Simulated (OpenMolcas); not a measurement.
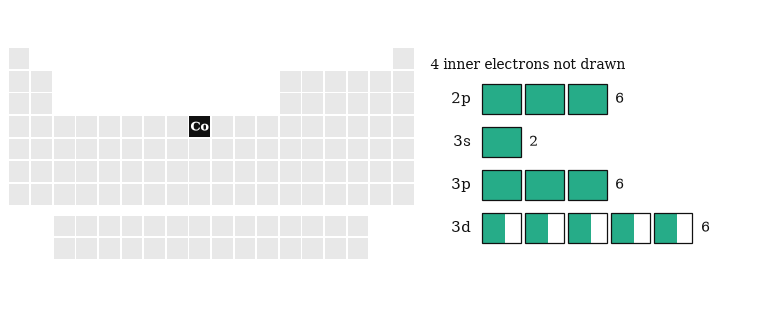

Left, the place of cobalt in the periodic table; right, the outer shells of the leading configuration of the lowest level: a box for each of the 2l + 1 orbitals, shaded by the share of the shell that is filled, with the electron count at the right.

# Multiconfigurational calculation: Co³⁺ (part 1 of 2)

System: Co³⁺, among 6 point charges of −1 e at 2.27 Å, trigonal antiprism (D3d), axial distortion 1.06, whose field is part of the energies.
Method: state-averaged CASSCF, active space 6 electrons in the shell 3d, basis ANO-RCC-VDZP, DKH2 scalar Hamiltonian, spin-orbit coupling by RASSI with atomic mean-field integrals (OpenMolcas).

**Input**
```
&GATEWAY
Coord
1

Co 0.0 0.0 0.0
Basis=ANO-RCC-VDZP
Group=XYZ
NoMove
AngMom=0.0 0.0 0.0
AMFI
XField
3 Angstrom 0
0.000000 1.925484 1.202253 -1.000000
1.667518 -0.962742 1.202253 -1.000000
1.667518 0.962742 -1.202253 -1.000000
&SEWARD
&RASSCF
FileOrb=start.orb
Symmetry=1
Spin=5
nActEl=6 0 0
Inactive=3 6
Ras2=5 0
CIRoot=5 5 1
SDav=5
CIMx=300
Iter=120 100
PrWF=0.3
OrbListing=Nothing
MaxOrb=0
>>> COPY $Project.JobIph JOB001
&RASSCF
FileOrb=start.orb
Symmetry=1
Spin=3
nActEl=6 0 0
Inactive=3 6
Ras2=5 0
CIRoot=45 45 1
SDav=45
CIMx=300
Iter=120 100
PrWF=0.3
OrbListing=Nothing
MaxOrb=0
>>> COPY $Project.JobIph JOB002
&RASSCF
FileOrb=start.orb
Symmetry=1
Spin=1
nActEl=6 0 0
Inactive=3 6
Ras2=5 0
CIRoot=50 50 1
SDav=50
CIMx=300
Iter=120 100
PrWF=0.3
OrbListing=Nothing
MaxOrb=0
>>> COPY $Project.JobIph JOB003
&RASSI
NrOfJobIphs=3 5 45 50
1 2 3 4 5
1 2 3 4 5 6 7 8 9 10 11 12 13 14 15 16 17 18 19 20 21 22 23 24 25 26 27
28 29 30 31 32 33 34 35 36 37 38 39 40 41 42 43 44 45
1 2 3 4 5 6 7 8 9 10 11 12 13 14 15 16 17 18 19 20 21 22 23 24 25 26 27
28 29 30 31 32 33 34 35 36 37 38 39 40 41 42 43 44 45 46 47 48 49 50
IphNames
JOB001
JOB002
JOB003
EJob
SpinOrbit
DIPRint=1.0
SOCoupling=1000.0
Subsets=2
Property=9
'ANGMOM' 1 'ANGMOM' 2 'ANGMOM' 3 'MLTPL  1' 1 'MLTPL  1' 2 'MLTPL  1' 3
'AMFI' 1 'AMFI' 2 'AMFI' 3
SOProperty=3
'ANGMOM' 1 'ANGMOM' 2 'ANGMOM' 3
```

The file start.orb holds starting orbitals from an earlier step. A driver script formed the levels outside the program, from RASSI's spin-orbit matrix and the active-space energies, averaged over the components of each term or state.

Hardware: 1 thread of Arm Neoverse V1, 24 GiB of memory available, shared host.

Command:
```bash
OMP_NUM_THREADS=1 MOLCAS_MEM=1689 MOLCAS_PROJECT=a pymolcas a.inp > a.log  # once for each step of the input, in one work folder
```

**Output (extracts)**
```
--- SEWARD ---
Basis set label: CO.ANO-RCC...5S4P2D1F.

      Electronic valence basis set:
      ------------------
      Associated Effective Charge  27.000000 au
      Associated Actual Charge     27.000000 au
      Nuclear Model: Point charge

      Shell  nPrim  nBasis  Cartesian Spherical Contaminant
         s      21       5        X
         p      15       4        X
         d      10       2                 X
         f       6       1                 X
                  Relativistic Douglas-Kroll-Hess integrals:
                    - DKH order of Hamiltonian: 2
                    - DKH order of Properties : 0
                  Atomic mean-field integrals
--- RASSCF ---
Wave function specifications:
      -----------------------------

      Number of closed shell electrons          18
      Number of electrons in active shells       6
      Max number of holes in RAS1 space          0
      Max nr of electrons in RAS3 space          0
      Number of inactive orbitals                9
      Number of active orbitals                  5
      Number of secondary orbitals              20
      Spin quantum number                      2.0
      State symmetry                             1
Orbital specifications:
      -----------------------

      Symmetry species                           1   2
                                                ag  au
      Frozen orbitals                            0   0
      Inactive orbitals                          3   6
      Active orbitals                            5   0
      RAS1 orbitals                              0   0
      RAS2 orbitals                              5   0
      RAS3 orbitals                              0   0
      Secondary orbitals                         7  13
      Deleted orbitals                           0   0
      Number of basis functions                 15  19
      Number of CSFs                             5
      Number of root(s) required                 5
      Iter CI   SX   CI       RASSCF       Energy    max ROT     max BLB   max BLB  Level Ln srch  Step   QN
          iter iter root      energy       change     param      element    value   shift minimum  type update
 Nr of preliminary CI iterations:   1
      Total energies have been shifted. Add                -1000.00 au
        1   1    6    0  -393.70195345    0.00E+00  -1.68E-01*   7  14 1  4.79E-01*  0.00   0.00    SX    NO
        2   1    6    0  -393.98493187   -2.83E-01* -7.19E-02    6  12 2  3.53E-01*  0.00   0.00    SX    NO
        3   1    5    0  -394.01629031   -3.14E-02*  5.50E-02    5  11 2 -1.63E-01*  0.00   0.00    SX    NO
        4   1    5    0  -394.03030564   -1.40E-02* -3.67E-02    6  12 2  1.21E-01*  0.00   0.00    SX    NO
        5   1    5    0  -394.03549327   -5.19E-03* -1.43E-02    5  11 2 -8.22E-02*  0.00   0.58    LS   YES
        6   1    5    0  -394.04103964   -5.55E-03* -1.37E-03    6  13 1  4.26E-03*  0.00   1.07    QN   YES
        7   1    4    0  -394.04106835   -2.87E-05* -3.97E-05    6  12 2  5.03E-04*  0.00   1.00    QN   YES
        8   1    3    0  -394.04106845   -1.02E-07*  1.23E-05    5  11 2  6.18E-05   0.00   1.14    QN   YES
        9   1    3    0  -394.04106845   -1.71E-09   5.62E-06    6  10 1 -5.55E-06   0.00   0.94    QN   YES
      Convergence after  9 iterations
       10   1    3    0  -394.04106845   -3.14E-11   5.62E-06    6  10 1  1.41E-06   0.00   0.94    QN   YES
      Natural orbitals and occupation numbers for root  1
      sym 1:   1.000000   1.000000   2.000000   1.000000   1.000000
      Natural orbitals and occupation numbers for root  2
      sym 1:   2.000000   1.000000   1.000000   1.000000   1.000000
      Natural orbitals and occupation numbers for root  3
      sym 1:   1.000000   1.000000   2.000000   1.000000   1.000000
::    RASSCF root number  1 Total energy:  -1394.04492557
::    RASSCF root number  2 Total energy:  -1394.04260995
::    RASSCF root number  3 Total energy:  -1394.04260995
::    RASSCF root number  4 Total energy:  -1394.03759840
::    RASSCF root number  5 Total energy:  -1394.03759840
--- RASSCF ---
Wave function specifications:
      -----------------------------

      Number of closed shell electrons          18
      Number of electrons in active shells       6
      Max number of holes in RAS1 space          0
      Max nr of electrons in RAS3 space          0
      Number of inactive orbitals                9
      Number of active orbitals                  5
      Number of secondary orbitals              20
      Spin quantum number                      1.0
      State symmetry                             1
Orbital specifications:
      -----------------------

      Symmetry species                           1   2
                                                ag  au
      Frozen orbitals                            0   0
      Inactive orbitals                          3   6
      Active orbitals                            5   0
      RAS1 orbitals                              0   0
      RAS2 orbitals                              5   0
      RAS3 orbitals                              0   0
      Secondary orbitals                         7  13
      Deleted orbitals                           0   0
      Number of basis functions                 15  19
      Number of CSFs                            45
      Number of root(s) required                45
      Iter CI   SX   CI       RASSCF       Energy    max ROT     max BLB   max BLB  Level Ln srch  Step   QN
          iter iter root      energy       change     param      element    value   shift minimum  type update
 Nr of preliminary CI iterations:   1
      Total energies have been shifted. Add                -1000.00 au
        1   1    5    0  -393.86174120    0.00E+00  -9.87E-03    4  11 1 -2.06E-02*  0.00   0.00    SX    NO
        2   1    5    0  -393.86228013   -5.39E-04*  4.98E-03    5  10 2 -2.08E-02*  0.00   0.00    SX    NO
        3   1    5    0  -393.86240777   -1.28E-04* -3.86E-03    5  10 2  1.22E-02*  0.00   0.00    SX    NO
        4   1    5    0  -393.86246922   -6.14E-05*  2.73E-03    5  10 2 -9.12E-03*  0.00   0.00    SX    NO
        5   1    5    0  -393.86250127   -3.20E-05*  1.13E-03    5  10 2  6.50E-03*  0.00   0.58    LS   YES
        6   1    3    0  -393.86253504   -3.38E-05* -8.71E-06    4  11 1 -2.77E-05   0.00   1.01    QN   YES
        7   1    2    0  -393.86253505   -1.36E-09  -4.21E-07    4  12 2 -3.12E-06   0.00   1.04    QN   YES
      Convergence after  7 iterations
        8   1    2    0  -393.86253505   -8.41E-12  -4.21E-07    6  11 2 -3.91E-07   0.00   1.04    QN   YES
      Natural orbitals and occupation numbers for root  1
      sym 1:   1.407654   0.927138   1.367352   0.773470   1.524386
      Natural orbitals and occupation numbers for root  2
      sym 1:   1.385104   0.770420   1.524805   0.930481   1.389190
      Natural orbitals and occupation numbers for root  3
      sym 1:   1.526261   0.830730   1.406139   0.830731   1.406139
::    RASSCF root number  1 Total energy:  -1393.92752859
::    RASSCF root number  2 Total energy:  -1393.92752859
::    RASSCF root number  3 Total energy:  -1393.92727747
::    RASSCF root number  4 Total energy:  -1393.92640619
::    RASSCF root number  5 Total energy:  -1393.92640619
::    RASSCF root number  6 Total energy:  -1393.92601972
::    RASSCF root number  7 Total energy:  -1393.92366330
::    RASSCF root number  8 Total energy:  -1393.92366330
::    RASSCF root number  9 Total energy:  -1393.92289033
::    RASSCF root number 10 Total energy:  -1393.92289033
::    RASSCF root number 11 Total energy:  -1393.92268051
::    RASSCF root number 12 Total energy:  -1393.91257748
::    RASSCF root number 13 Total energy:  -1393.91232029
::    RASSCF root number 14 Total energy:  -1393.91232029
::    RASSCF root number 15 Total energy:  -1393.90743845
::    RASSCF root number 16 Total energy:  -1393.90743845
::    RASSCF root number 17 Total energy:  -1393.90696174
::    RASSCF root number 18 Total energy:  -1393.90654394
::    RASSCF root number 19 Total energy:  -1393.90649889
::    RASSCF root number 20 Total energy:  -1393.90649889
::    RASSCF root number 21 Total energy:  -1393.90593363
::    RASSCF root number 22 Total energy:  -1393.89639618
::    RASSCF root number 23 Total energy:  -1393.89607996
::    RASSCF root number 24 Total energy:  -1393.89607996
::    RASSCF root number 25 Total energy:  -1393.89367238
::    RASSCF root number 26 Total energy:  -1393.89367238
::    RASSCF root number 27 Total energy:  -1393.89237809
::    RASSCF root number 28 Total energy:  -1393.89237809
::    RASSCF root number 29 Total energy:  -1393.89231960
::    RASSCF root number 30 Total energy:  -1393.89162340
--- RASSCF ---
Wave function specifications:
      -----------------------------

      Number of closed shell electrons          18
      Number of electrons in active shells       6
      Max number of holes in RAS1 space          0
      Max nr of electrons in RAS3 space          0
      Number of inactive orbitals                9
      Number of active orbitals                  5
      Number of secondary orbitals              20
      Spin quantum number                      0.0
      State symmetry                             1
Orbital specifications:
      -----------------------

      Symmetry species                           1   2
                                                ag  au
      Frozen orbitals                            0   0
      Inactive orbitals                          3   6
      Active orbitals                            5   0
      RAS1 orbitals                              0   0
      RAS2 orbitals                              5   0
      RAS3 orbitals                              0   0
      Secondary orbitals                         7  13
      Deleted orbitals                           0   0
      Number of basis functions                 15  19
      Number of CSFs                            50
      Number of root(s) required                50
      Iter CI   SX   CI       RASSCF       Energy    max ROT     max BLB   max BLB  Level Ln srch  Step   QN
          iter iter root      energy       change     param      element    value   shift minimum  type update
 Nr of preliminary CI iterations:   1
      Total energies have been shifted. Add                -1000.00 au
        1   1    5    0  -393.77366472    0.00E+00  -4.23E-03    7  14 1 -9.00E-03*  0.00   0.00    SX    NO
        2   1    5    0  -393.77379872   -1.34E-04*  2.14E-03    5  10 2 -1.04E-02*  0.00   0.00    SX    NO
        3   1    5    0  -393.77383032   -3.16E-05*  1.66E-03    5  10 2  6.11E-03*  0.00   0.00    SX    NO
        4   1    4    0  -393.77384577   -1.55E-05*  1.18E-03    5  10 2 -4.59E-03*  0.00   0.00    SX    NO
        5   1    4    0  -393.77385382   -8.05E-06* -4.93E-04    5  10 2  3.28E-03*  0.00   0.58    LS   YES
        6   1    3    0  -393.77386245   -8.62E-06* -2.69E-06    4  11 1 -7.72E-06   0.00   1.00    QN   YES
        7   1    2    0  -393.77386245   -1.97E-10  -2.28E-07    5  10 2 -1.98E-06   0.00   1.11    QN   YES
      Convergence after  7 iterations
        8   1    2    0  -393.77386245   -4.09E-12  -2.28E-07    6  11 2 -7.37E-08   0.00   1.11    QN   YES
      Natural orbitals and occupation numbers for root  1
      sym 1:   0.528698   1.867654   1.537475   0.528698   1.537475
      Natural orbitals and occupation numbers for root  2
      sym 1:   0.750725   1.943132   1.277708   0.750726   1.277708
      Natural orbitals and occupation numbers for root  3
      sym 1:   0.559007   1.697437   1.144665   0.896953   1.701939
::    RASSCF root number  1 Total energy:  -1393.87208725
::    RASSCF root number  2 Total energy:  -1393.87146650
::    RASSCF root number  3 Total energy:  -1393.86952271
::    RASSCF root number  4 Total energy:  -1393.86952271
::    RASSCF root number  5 Total energy:  -1393.86870698
::    RASSCF root number  6 Total energy:  -1393.86834602
::    RASSCF root number  7 Total energy:  -1393.86834602
::    RASSCF root number  8 Total energy:  -1393.86505569
::    RASSCF root number  9 Total energy:  -1393.86480988
::    RASSCF root number 10 Total energy:  -1393.86480988
::    RASSCF root number 11 Total energy:  -1393.86425868
::    RASSCF root number 12 Total energy:  -1393.86425868
::    RASSCF root number 13 Total energy:  -1393.86397172
::    RASSCF root number 14 Total energy:  -1393.85950474
::    RASSCF root number 15 Total energy:  -1393.85837270
::    RASSCF root number 16 Total energy:  -1393.85837270
::    RASSCF root number 17 Total energy:  -1393.85799547
::    RASSCF root number 18 Total energy:  -1393.85735412
::    RASSCF root number 19 Total energy:  -1393.85735412
::    RASSCF root number 20 Total energy:  -1393.85430471
::    RASSCF root number 21 Total energy:  -1393.85379868
::    RASSCF root number 22 Total energy:  -1393.85379868
::    RASSCF root number 23 Total energy:  -1393.82683889
::    RASSCF root number 24 Total energy:  -1393.81425455
::    RASSCF root number 25 Total energy:  -1393.81425455
::    RASSCF root number 26 Total energy:  -1393.81152359
::    RASSCF root number 27 Total energy:  -1393.80901357
::    RASSCF root number 28 Total energy:  -1393.80901357
::    RASSCF root number 29 Total energy:  -1393.77815493
::    RASSCF root number 30 Total energy:  -1393.77803487
```

(Continued in part 2.) Outcome of the run: converged.

Run time: the OpenMolcas run behind this took 23 s on one thread of Arm Neoverse V1. The machine was shared with other jobs, which can slow a run.
